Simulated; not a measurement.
# Band structure of BaZrO₃

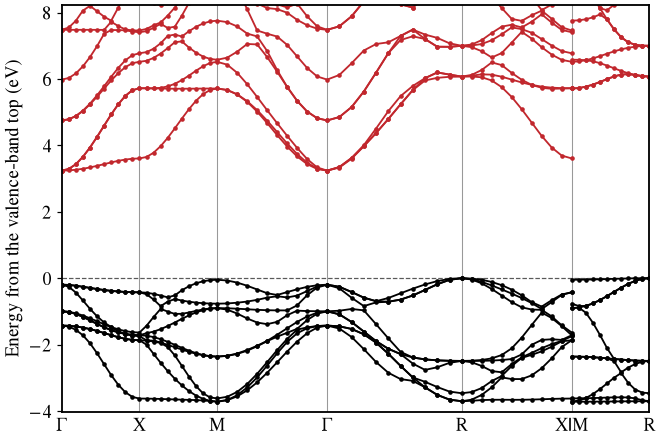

BaZrO₃ in the cubic space group Pm3̄m, a = 4.191 Å. The bands below were computed with PBE (a plane-wave cutoff of 420 eV and 5 × 5 × 5 k-points). Dots are the computed points. Zero is the top of the valence band.

Along this path the valence-band top lies at R and the conduction-band bottom at Γ. That makes an indirect gap of 3.24 eV. Vertical transitions start at 3.43 eV, at Γ. The uppermost set of filled bands, nine in number, spans 3.7 eV on these lines. PBE as a rule gives too small a gap, so the measured one is probably larger. The run leaves out spin–orbit coupling, which splits some of these bands by up to a few tenths of an eV.

| point | highest filled (eV) | lowest empty (eV) | difference (eV) |
| --- | --- | --- | --- |
| Γ | −0.20 | 3.24 | 3.43 |
| X | −0.43 | 3.61 | 4.03 |
| M | −0.05 | 5.71 | 5.76 |
| R | 0.00 | 6.07 | 6.07 |

Run time: 2.9 s on 2 threads of Arm Neoverse V1, shared host (SCF and bands, PBE, BaZrO3, 5 atoms, k-mesh 5×5×5, cutoff 420 eV).
